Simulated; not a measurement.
**CH₄ (triplet): trial inputs and their diagnosis at distance H1–H2 along a hydrogen transfer = 1.189 Å**

2 inputs are run for CH₄ (triplet) as typed; the log has to tell whether the result can be used and what must change.

Program: an electronic-structure code, Gaussian basis. Level of theory: the settings change from run to run. These are calculated values, not measurements.

5 further runs of the same task are left out: 4 that didn't finish, 1 set aside as unsound or not needed.

### Step 1. The geometry

The geometry derives from fragments relaxed apart (PBE0/def2-TZVP) and kept rigid, so it is no stationary point. A hydrogen atom is moved between rigid fragments.

5 atoms, charge 0, spin multiplicity 3.

Atoms are counted from 1 here; the program's logs count them from 0.

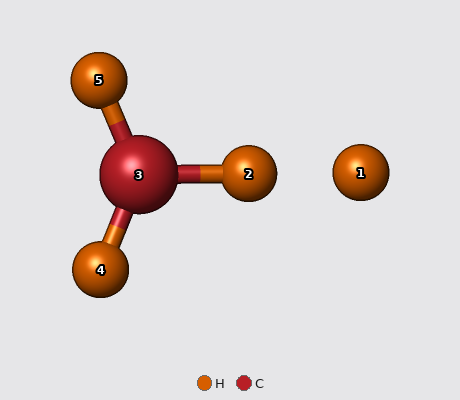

The structure; hydrogen orange, carbon red; atoms are numbered from 1 in the order of the file.

As a file:

```xyz
5
charge 0, multiplicity 3
H    -2.18411    0.00000    0.00000
H    -0.99511    0.00000    0.00000
C     0.16889    0.00000    0.00000
H     0.58336    0.00000    0.99616
H     0.58336    0.00000   -0.99616
```

### Step 2. Try 1

Contents of in.yaml:

```yaml
crystal:
  periodic: [false, false, false]
  atoms:
    - {symbol: H, position_ang: [-2.184110, 0.000000, 0.000000]}
    - {symbol: H, position_ang: [-0.995110, 0.000000, 0.000000]}
    - {symbol: C, position_ang: [0.168890, 0.000000, 0.000000]}
    - {symbol: H, position_ang: [0.583358, 0.000000, 0.996161]}
    - {symbol: H, position_ang: [0.583358, 0.000000, -0.996161]}
basis:
  gaussian: {orbitals: 6-31G}
magnetization: {spin_polarized: false, initial_magnetization: 2}
correlation: {method: ccsd_t, frozen_orbitals: {H: 20}}
accuracy: high
output: {forces: true}
```

On the command line:

```console
$ dft run in.yaml --threads 1 --pin off --events-out ev --progress --plain --max-ram 2393MiB
```

The log of the run:

```text
Functional definition: HF
  name "HF"
  cite "Fock, Z. Phys. 61, 126 (1930) doi:10.1007/BF01340294"
  parent pbe
  exchange = exact_x
  correlation = 0
Error: "frozen_orbitals" has no count for C
```

Wall time 0.03 s (1 thread of Intel Xeon Platinum 8488C, shared host).

**Diagnosis.** The run was refused. The frozen-orbital counts are incomplete or too large. To mend it, leave frozen_orbitals out, or give each element a count that its core has.

### Step 3. Try 2

Contents of in.yaml:

```yaml
crystal:
  periodic: [false, false, false]
  atoms:
    - {symbol: H, position_ang: [-2.184110, 0.000000, 0.000000]}
    - {symbol: H, position_ang: [-0.995110, 0.000000, 0.000000]}
    - {symbol: C, position_ang: [0.168890, 0.000000, 0.000000]}
    - {symbol: H, position_ang: [0.583358, 0.000000, 0.996161]}
    - {symbol: H, position_ang: [0.583358, 0.000000, -0.996161]}
basis:
  gaussian: {orbitals: 6-31G}
magnetization: {spin_polarized: false, initial_magnetization: 2}
correlation: {active_space: {window: {electrons: 4, orbitals: 4}, states: [{multiplicity: 3, weights: [1, 1]}], root: 5}}
scf: {lower_state_search: light}
```

Launched as before.

The log of the run:

```text
Error: the active space averages no state 5, counted from zero
```

It took 0.03 s on 1 thread of Intel Xeon Platinum 8488C, shared host.

Diagnosis: The run was refused. The root asked for lies beyond the states averaged. Fix: average more states or name a lower root.

### Step 4. Summary

| try | level | ended | cause | time |
| --- | --- | --- | --- | --- |
| 1 | CCSD(T) on ROHF/6-31G | refused | the frozen-orbital counts are incomplete or too large | 0.03 s |
| 2 | CASSCF(4,4)/6-31G | refused | the root asked for lies beyond the states averaged | 0.03 s |

2 refused.
